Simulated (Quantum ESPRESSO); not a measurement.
**Collinear magnetic orders of NiF2 with Quantum ESPRESSO**

Wanted: the moments of NiF2 and the energy of each order that was tried.

Calculated with Quantum ESPRESSO 7.5; PBE; plane waves with GBRV 1.5 PBE potentials, no spin-orbit coupling.

## (1) Starting point

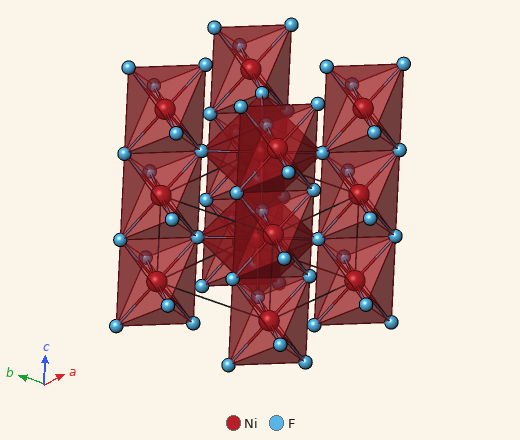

Start, viewed from a free direction; nickel red, fluorine blue. 1×1×2 cells are drawn. Some periodic images of atoms are drawn too.

The cell comes from Materials Project 2023-11-01, a database of computed structures, and need not be the stable phase.

## (2) Start 1: ferro ++

The signs are those of the starting moments on the seeded atoms, the atoms that are given a moment.

Input file pw.in:

```
&CONTROL
  calculation = 'scf'
  prefix = 'pwscf'
  outdir = './tmp'
  pseudo_dir = './pseudo'
  disk_io = 'nowf'
  tprnfor = .true.
  tstress = .true.
/
&SYSTEM
  ibrav = 0
  nat = 6
  ntyp = 2
  ecutwfc = 40
  ecutrho = 280
  nbnd = 45
  occupations = 'smearing'
  smearing = 'fd'
  degauss = 0.00367493
  nspin = 2
  starting_magnetization(1) = 0.1111
  starting_magnetization(2) = 0
/
&ELECTRONS
  conv_thr = 1.2d-08
  electron_maxstep = 150
  mixing_beta = 0.3
/
ATOMIC_SPECIES
Ni     58.6934 ni_pbe_v1.4.uspp.F.UPF
F      18.9984 f_pbe_v1.4.uspp.F.UPF
CELL_PARAMETERS angstrom
   4.5849407700    0.0000000000    0.0000000000
   0.0000000000    4.6763261400    0.0000000000
   0.0000000000    0.0000000000    3.0795428000
ATOMIC_POSITIONS crystal
Ni      0.0000000000    0.0000000000    0.0000000000
Ni      0.5000000000    0.5000000000    0.5000000000
F       0.2878925700    0.3191676300    0.0000000000
F       0.2121074300    0.8191676300    0.5000000000
F       0.7121074300    0.6808323700    0.0000000000
F       0.7878925700    0.1808323700    0.5000000000
K_POINTS automatic
8 8 8 0 0 0
```

Run with:

```console
$ OMP_NUM_THREADS=1 mpirun -n 2 pw.x -nk 2 -in pw.in > pw.out
```

The log of the run:

```text
Program PWSCF v.7.5 starts

     Message from routine setup:
     using ibrav=0 with symmetry is DISCOURAGED, use correct ibrav instead

     K-points division:     npool     =       2
     Subspace diagonalization in iterative solution of the eigenvalue problem:

     G-vector sticks info
     --------------------
     sticks:   dense  smooth     PW     G-vecs:    dense   smooth      PW
     Sum        1701     973    297                35251    15203    2629

     Using Slab Decomposition

     bravais-lattice index     =            0
     lattice parameter (alat)  =       8.6643  a.u.
     unit-cell volume          =     445.5756 (a.u.)^3
     number of atoms/cell      =            6
     number of atomic types    =            2
     number of electrons       =        64.00
     number of Kohn-Sham states=           45
     kinetic-energy cutoff     =      40.0000  Ry
     charge density cutoff     =     280.0000  Ry
     scf convergence threshold =      1.2E-08
     mixing beta               =       0.3000
     number of iterations used =            8  plain     mixing
     Exchange-correlation=  SLA  PW   PBX  PBC
                           (   1   4   3   4   0   0   0)

     celldm(1)=   8.664282  celldm(2)=   0.000000  celldm(3)=   0.000000
     celldm(4)=   0.000000  celldm(5)=   0.000000  celldm(6)=   0.000000

     crystal axes: (cart. coord. in units of alat)
               a(1) = (   1.000000   0.000000   0.000000 )
               a(2) = (   0.000000   1.019932   0.000000 )
               a(3) = (   0.000000   0.000000   0.671665 )

     reciprocal axes: (cart. coord. in units 2 pi/alat)
               b(1) = (  1.000000  0.000000  0.000000 )
               b(2) = (  0.000000  0.980458  0.000000 )
               b(3) = (  0.000000  0.000000  1.488838 )

     PseudoPot. # 1 for Ni read from file:
     ni_pbe_v1.4.uspp.F.UPF
     Pseudo is Ultrasoft + core correction, Zval = 18.0
     Generated by new atomic code, or converted to UPF format
     Using radial grid of  865 points,  6 beta functions with:
                l(1) =   0
                l(2) =   0
                l(3) =   1
                l(4) =   1
                l(5) =   2
                l(6) =   2
     Q(r) pseudized with 10 coefficients,  rinner =    0.980   0.980   0.980
                                                       0.980   0.980

     PseudoPot. # 2 for F  read from file:
     f_pbe_v1.4.uspp.F.UPF
     Pseudo is Ultrasoft, Zval =  7.0
     Generated by new atomic code, or converted to UPF format
     Using radial grid of  799 points,  4 beta functions with:
                l(1) =   0
                l(2) =   0
                l(3) =   1
                l(4) =   1
     Q(r) pseudized with  8 coefficients,  rinner =    0.950   0.950   0.950

     atomic species   valence    mass     pseudopotential
     Ni               18.00    58.69340     Ni( 1.00)
     F                 7.00    18.99840     F ( 1.00)

     Starting magnetic structure
     atomic species   magnetization
     Ni              0.111
     F               0.000

      8 Sym. Ops., with inversion, found ( 4 have fractional translation)

   Cartesian axes

     site n.     atom                  positions (alat units)
         1        Ni     tau(   1) = (   0.0000000   0.0000000   0.0000000  )
         2        Ni     tau(   2) = (   0.5000000   0.5099658   0.3358323  )
         3        F      tau(   3) = (   0.2878926   0.3255292   0.0000000  )
         4        F      tau(   4) = (   0.2121074   0.8354950   0.3358323  )
         5        F      tau(   5) = (   0.7121074   0.6944025   0.0000000  )
         6        F      tau(   6) = (   0.7878926   0.1844367   0.3358323  )

     number of k points=   125  Fermi-Dirac smearing, width (Ry)=  0.0037

     Number of k-points >= 100: set verbosity='high' to print them.

     Dense  grid:    35251 G-vectors     FFT dimensions: (  48,  48,  32)

     Smooth grid:    15203 G-vectors     FFT dimensions: (  36,  36,  24)

     Check: negative core charge=   -0.000010
     Generating pointlists ...
     new r_m :   0.1793 (alat units)  1.5532 (a.u.) for type    1
     new r_m :   0.1793 (alat units)  1.5532 (a.u.) for type    2

     Initial potential from superposition of free atoms

     starting charge      60.0000, renormalised to      64.0000
     Starting wfcs are   42 randomized atomic wfcs +    3 random wfcs

     Self-consistent Calculation

     iteration #  1     ecut=    40.00 Ry     beta= 0.30
     Davidson diagonalization with overlap
     ethr =  1.00E-02,  avg # of iterations =  5.9

     total energy              =    -865.03473399 Ry
     estimated scf accuracy    <      46.46623261 Ry

     total magnetization       =     2.55 Bohr mag/cell
     absolute magnetization    =     2.86 Bohr mag/cell

     iteration #  2     ecut=    40.00 Ry     beta= 0.30
     Davidson diagonalization with overlap
     ethr =  1.00E-02,  avg # of iterations =  3.0

     total energy              =    -879.03749457 Ry
     estimated scf accuracy    <      25.25289505 Ry

     total magnetization       =     0.10 Bohr mag/cell
     absolute magnetization    =     0.21 Bohr mag/cell

     iteration #  3     ecut=    40.00 Ry     beta= 0.30
     Davidson diagonalization with overlap
     ethr =  1.00E-02,  avg # of iterations =  2.0

     total energy              =    -881.00094455 Ry
     estimated scf accuracy    <       0.60233760 Ry

     total magnetization       =     2.66 Bohr mag/cell
     absolute magnetization    =     2.66 Bohr mag/cell

     [... further iterations left out ...]

     iteration # 11     ecut=    40.00 Ry     beta= 0.30
     Davidson diagonalization with overlap
     ethr =  2.72E-09,  avg # of iterations =  2.0

     total energy              =    -881.11953886 Ry
     estimated scf accuracy    <       0.00000063 Ry

     total magnetization       =     4.00 Bohr mag/cell
     absolute magnetization    =     4.06 Bohr mag/cell

     iteration # 12     ecut=    40.00 Ry     beta= 0.30
     Davidson diagonalization with overlap
     ethr =  9.79E-10,  avg # of iterations =  2.0

     total energy              =    -881.11955039 Ry
     estimated scf accuracy    <       0.00000020 Ry

     total magnetization       =     4.00 Bohr mag/cell
     absolute magnetization    =     4.06 Bohr mag/cell

     iteration # 13     ecut=    40.00 Ry     beta= 0.30
     Davidson diagonalization with overlap
     ethr =  3.08E-10,  avg # of iterations =  2.0

     total energy              =    -881.11955587 Ry
     estimated scf accuracy    <       0.00000001 Ry

     total magnetization       =     4.00 Bohr mag/cell
     absolute magnetization    =     4.06 Bohr mag/cell

     iteration # 14     ecut=    40.00 Ry     beta= 0.30
     Davidson diagonalization with overlap
     ethr =  2.06E-11,  avg # of iterations =  2.0

     Magnetic moment per site  (integrated on atomic sphere of radius R)
     atom   1 (R=0.179)  charge= 15.3973  magn=  1.6761
     atom   2 (R=0.179)  charge= 15.3973  magn=  1.6761
     atom   3 (R=0.179)  charge=  6.5080  magn=  0.1365
     atom   4 (R=0.179)  charge=  6.5080  magn=  0.1365
     atom   5 (R=0.179)  charge=  6.5080  magn=  0.1365
     atom   6 (R=0.179)  charge=  6.5080  magn=  0.1365

     End of self-consistent calculation

     Number of k-points >= 100: set verbosity='high' to print the bands.

     the Fermi energy is     7.6424 ev

!    total energy              =    -881.11956116 Ry
     estimated scf accuracy    <          5.5E-09 Ry
     smearing contrib. (-TS)   =      -0.00000641 Ry
     internal energy E=F+TS    =    -881.11955474 Ry

     The total energy is F=E-TS. E is the sum of the following terms:
     one-electron contribution =    -625.01754244 Ry
     hartree contribution      =     343.06117718 Ry
     xc contribution           =    -108.63572375 Ry
     ewald contribution        =    -490.52746573 Ry

     total magnetization       =     4.00 Bohr mag/cell
     absolute magnetization    =     4.06 Bohr mag/cell

     convergence has been achieved in  14 iterations

     Forces acting on atoms (cartesian axes, Ry/au):

     atom    1 type  1   force =     0.00000000    0.00000000    0.00000000
     atom    2 type  1   force =     0.00000000    0.00000000    0.00000000
     atom    3 type  2   force =    -0.00112540   -0.00015249   -0.00000000
     atom    4 type  2   force =     0.00112540   -0.00015249    0.00000000
     atom    5 type  2   force =     0.00112540    0.00015249    0.00000000
     atom    6 type  2   force =    -0.00112540    0.00015249    0.00000000

     Total force =     0.002271     Total SCF correction =     0.000038

     Computing stress (Cartesian axis) and pressure

          total   stress  (Ry/bohr**3)                   (kbar)     P=       27.55
   0.00016283   0.00000000   0.00000000           23.95        0.00        0.00
   0.00000000   0.00016866   0.00000000            0.00       24.81        0.00
   0.00000000   0.00000000   0.00023034            0.00        0.00       33.88

=------------------------------------------------------------------------------=
   JOB DONE.
=------------------------------------------------------------------------------=
```

The job ended after 3.1 min (2 MPI ranks of Arm Neoverse V2, shared host; peak memory 0.58 GiB).

Spin moment in the atom's sphere by atom:

```
atom  spin moment in the atom's sphere (μB)
 Ni1                                   1.68
 Ni2                                   1.68
  F3                                   0.14
  F4                                   0.14
  F5                                   0.14
  F6                                   0.14
```

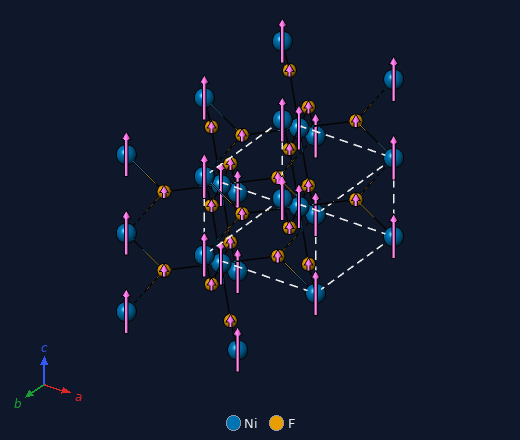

Spin moment in the atom's sphere as arrows, the longest 1.68 μB. Up and down stand for the sign. Arrows give size and sign along the axis of quantisation, drawn up and down the page. Each arrow also spans its atom, so small moments look longer than they are. 1×2×2 cells are drawn. Some periodic images of atoms are drawn too.

Read from the output:

```
smearing term TS       : 8.73e-5 eV
pressure               : 2.755 GPa
magnetization          : 4 μB
absolute magnetization : 4.063 μB
final state            : ferromagnetic
```

## (3) Start 2: antiferro +−

pw.in, as its differences from that of step 2:

```diff
@@ -12,6 +12,6 @@
   nat = 6
-  ntyp = 2
+  ntyp = 3
   ecutwfc = 40
   ecutrho = 280
-  nbnd = 45
+  nbnd = 43
   occupations = 'smearing'
@@ -21,3 +21,4 @@
   starting_magnetization(1) = 0.1111
-  starting_magnetization(2) = 0
+  starting_magnetization(2) = -0.1111
+  starting_magnetization(3) = 0
 /
@@ -29,3 +30,4 @@
 ATOMIC_SPECIES
-Ni     58.6934 ni_pbe_v1.4.uspp.F.UPF
+Ni1    58.6934 ni_pbe_v1.4.uspp.F.UPF
+Ni2    58.6934 ni_pbe_v1.4.uspp.F.UPF
 F      18.9984 f_pbe_v1.4.uspp.F.UPF
@@ -36,4 +38,4 @@
 ATOMIC_POSITIONS crystal
-Ni      0.0000000000    0.0000000000    0.0000000000
-Ni      0.5000000000    0.5000000000    0.5000000000
+Ni1     0.0000000000    0.0000000000    0.0000000000
+Ni2     0.5000000000    0.5000000000    0.5000000000
 F       0.2878925700    0.3191676300    0.0000000000
```

The log of the run:

```text
[banner, memory and clock lines left out]
Program PWSCF v.7.5 starts

     Message from routine setup:
     using ibrav=0 with symmetry is DISCOURAGED, use correct ibrav instead

     bravais-lattice index     =            0
     lattice parameter (alat)  =       8.6643  a.u.
     unit-cell volume          =     445.5756 (a.u.)^3
     number of atoms/cell      =            6
     number of atomic types    =            3
     number of electrons       =        64.00
     number of Kohn-Sham states=           43
     kinetic-energy cutoff     =      40.0000  Ry
     charge density cutoff     =     280.0000  Ry
     scf convergence threshold =      1.2E-08
     mixing beta               =       0.3000
     number of iterations used =            8  plain     mixing
     Exchange-correlation=  SLA  PW   PBX  PBC
                           (   1   4   3   4   0   0   0)

     celldm(1)=   8.664282  celldm(2)=   0.000000  celldm(3)=   0.000000
     celldm(4)=   0.000000  celldm(5)=   0.000000  celldm(6)=   0.000000

     crystal axes: (cart. coord. in units of alat)
               a(1) = (   1.000000   0.000000   0.000000 )
               a(2) = (   0.000000   1.019932   0.000000 )
               a(3) = (   0.000000   0.000000   0.671665 )

     reciprocal axes: (cart. coord. in units 2 pi/alat)
               b(1) = (  1.000000  0.000000  0.000000 )
               b(2) = (  0.000000  0.980458  0.000000 )
               b(3) = (  0.000000  0.000000  1.488838 )

     PseudoPot. # 1 for Ni read from file:
     ni_pbe_v1.4.uspp.F.UPF
     Pseudo is Ultrasoft + core correction, Zval = 18.0

     PseudoPot. # 2 for Ni read from file:
     ni_pbe_v1.4.uspp.F.UPF
     Pseudo is Ultrasoft + core correction, Zval = 18.0

     PseudoPot. # 3 for F  read from file:
     f_pbe_v1.4.uspp.F.UPF
     Pseudo is Ultrasoft, Zval =  7.0

     atomic species   valence    mass     pseudopotential
     Ni1              18.00    58.69340     Ni( 1.00)
     Ni2              18.00    58.69340     Ni( 1.00)
     F                 7.00    18.99840     F ( 1.00)

     Starting magnetic structure
     atomic species   magnetization
     Ni1             0.111
     Ni2            -0.111
     F               0.000

      4 Sym. Ops., with inversion, found

   Cartesian axes

     site n.     atom                  positions (alat units)
         1        Ni1    tau(   1) = (   0.0000000   0.0000000   0.0000000  )
         2        Ni2    tau(   2) = (   0.5000000   0.5099658   0.3358323  )
         3        F      tau(   3) = (   0.2878926   0.3255292   0.0000000  )
         4        F      tau(   4) = (   0.2121074   0.8354950   0.3358323  )
         5        F      tau(   5) = (   0.7121074   0.6944025   0.0000000  )
         6        F      tau(   6) = (   0.7878926   0.1844367   0.3358323  )

     number of k points=   170  Fermi-Dirac smearing, width (Ry)=  0.0037

     Number of k-points >= 100: set verbosity='high' to print them.

     Dense  grid:    35251 G-vectors     FFT dimensions: (  48,  48,  32)

     Smooth grid:    15203 G-vectors     FFT dimensions: (  36,  36,  24)

     Check: negative core charge=   -0.000010
     Generating pointlists ...
     new r_m :   0.1793 (alat units)  1.5532 (a.u.) for type    1
     new r_m :   0.1793 (alat units)  1.5532 (a.u.) for type    2
     new r_m :   0.1793 (alat units)  1.5532 (a.u.) for type    3

     Initial potential from superposition of free atoms

     starting charge      60.0000, renormalised to      64.0000
     Starting wfcs are   42 randomized atomic wfcs +    1 random wfcs

     Self-consistent Calculation

     iteration #  1     ecut=    40.00 Ry     beta= 0.30
     Davidson diagonalization with overlap
     ethr =  1.00E-02,  avg # of iterations =  5.5

     total energy              =    -865.32531212 Ry
     estimated scf accuracy    <      45.84559503 Ry

     total magnetization       =    -0.00 Bohr mag/cell
     absolute magnetization    =     2.19 Bohr mag/cell

     iteration #  2     ecut=    40.00 Ry     beta= 0.30
     Davidson diagonalization with overlap
     ethr =  1.00E-02,  avg # of iterations =  3.0

     total energy              =    -879.01260462 Ry
     estimated scf accuracy    <      24.88427177 Ry

     total magnetization       =     0.00 Bohr mag/cell
     absolute magnetization    =     0.18 Bohr mag/cell

     [... further iterations left out ...]

     iteration # 13     ecut=    40.00 Ry     beta= 0.30
     Davidson diagonalization with overlap
     ethr =  1.84E-09,  avg # of iterations =  2.0

     total energy              =    -881.12877423 Ry
     estimated scf accuracy    <       0.00000003 Ry

     total magnetization       =     0.00 Bohr mag/cell
     absolute magnetization    =     3.64 Bohr mag/cell

     iteration # 14     ecut=    40.00 Ry     beta= 0.30
     Davidson diagonalization with overlap
     ethr =  4.93E-11,  avg # of iterations =  2.0

     Magnetic moment per site  (integrated on atomic sphere of radius R)
     atom   1 (R=0.179)  charge= 15.4053  magn=  1.5916
     atom   2 (R=0.179)  charge= 15.4053  magn= -1.5916
     atom   3 (R=0.179)  charge=  6.5038  magn= -0.0466
     atom   4 (R=0.179)  charge=  6.5038  magn=  0.0466
     atom   5 (R=0.179)  charge=  6.5038  magn= -0.0466
     atom   6 (R=0.179)  charge=  6.5038  magn=  0.0466

     End of self-consistent calculation

     Number of k-points >= 100: set verbosity='high' to print the bands.

     the Fermi energy is     7.7690 ev

!    total energy              =    -881.12877823 Ry
     estimated scf accuracy    <          4.6E-09 Ry
     smearing contrib. (-TS)   =      -0.00000010 Ry
     internal energy E=F+TS    =    -881.12877813 Ry

     The total energy is F=E-TS. E is the sum of the following terms:
     one-electron contribution =    -625.15604618 Ry
     hartree contribution      =     343.16955757 Ry
     xc contribution           =    -108.61482379 Ry
     ewald contribution        =    -490.52746573 Ry

     total magnetization       =     0.00 Bohr mag/cell
     absolute magnetization    =     3.64 Bohr mag/cell

     convergence has been achieved in  14 iterations

     Forces acting on atoms (cartesian axes, Ry/au):

     atom    1 type  1   force =     0.00000000    0.00000000    0.00000000
     atom    2 type  2   force =     0.00000000    0.00000000    0.00000000
     atom    3 type  3   force =    -0.00161200   -0.00214559    0.00000000
     atom    4 type  3   force =     0.00160375   -0.00213752    0.00000000
     atom    5 type  3   force =     0.00161200    0.00214559    0.00000000
     atom    6 type  3   force =    -0.00160375    0.00213752    0.00000000

     Total force =     0.005356     Total SCF correction =     0.000083

     Computing stress (Cartesian axis) and pressure

          total   stress  (Ry/bohr**3)                   (kbar)     P=       19.63
   0.00013570  -0.00000012   0.00000000           19.96       -0.02        0.00
  -0.00000012   0.00013947   0.00000000           -0.02       20.52        0.00
   0.00000000   0.00000000   0.00012514            0.00        0.00       18.41
```

Wall time 4 min (2 MPI ranks); peak memory 0.62 GiB.

Spin moment in the atom's sphere by atom:

```
atom  spin moment in the atom's sphere (μB)
 Ni1                                   1.59
 Ni2                                  -1.59
  F3                                  -0.05
  F4                                   0.05
  F5                                  -0.05
  F6                                   0.05
```

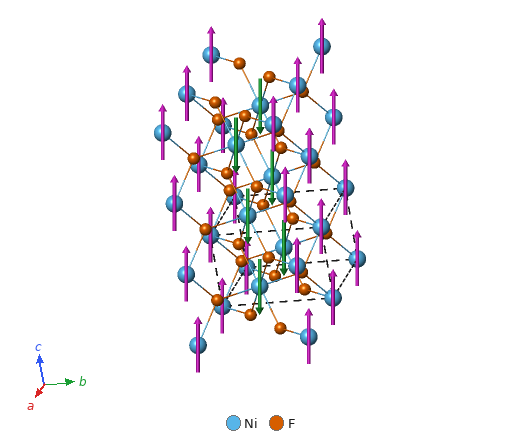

Spin moment in the atom's sphere as arrows, the longest 1.59 μB. Up and down stand for the sign. Arrows give size and sign along the axis of quantisation, drawn up and down the page. The two directions have two colours. 2×1×3 cells are drawn. Some periodic images of atoms are drawn too.

Read from the output:

```yaml
smearing_term_ts: 1.34e-6 eV
pressure: 1.963 GPa
magnetization: 0 μB
absolute_magnetization: 3.645 μB
final_state: antiferromagnetic
```

(Continued in part 2 of 2.)

[Logs and program files are shortened in this print: banners, set-up blocks, solver, clock and traceback lines can be left out without a mark of their own.]

[Logs are printed without paths, hosts, clocks, repeated set-up lines and the standing remarks that a program may print on its own settings, such as how far it seeks lower states.]

[Hosts, paths, dates, database ids (printed as entryN), source tags and the programs' standing remarks are cut or masked in the printed files.]

[Where a cell is said to come from a database of computed structures, the database is the Materials Project.]
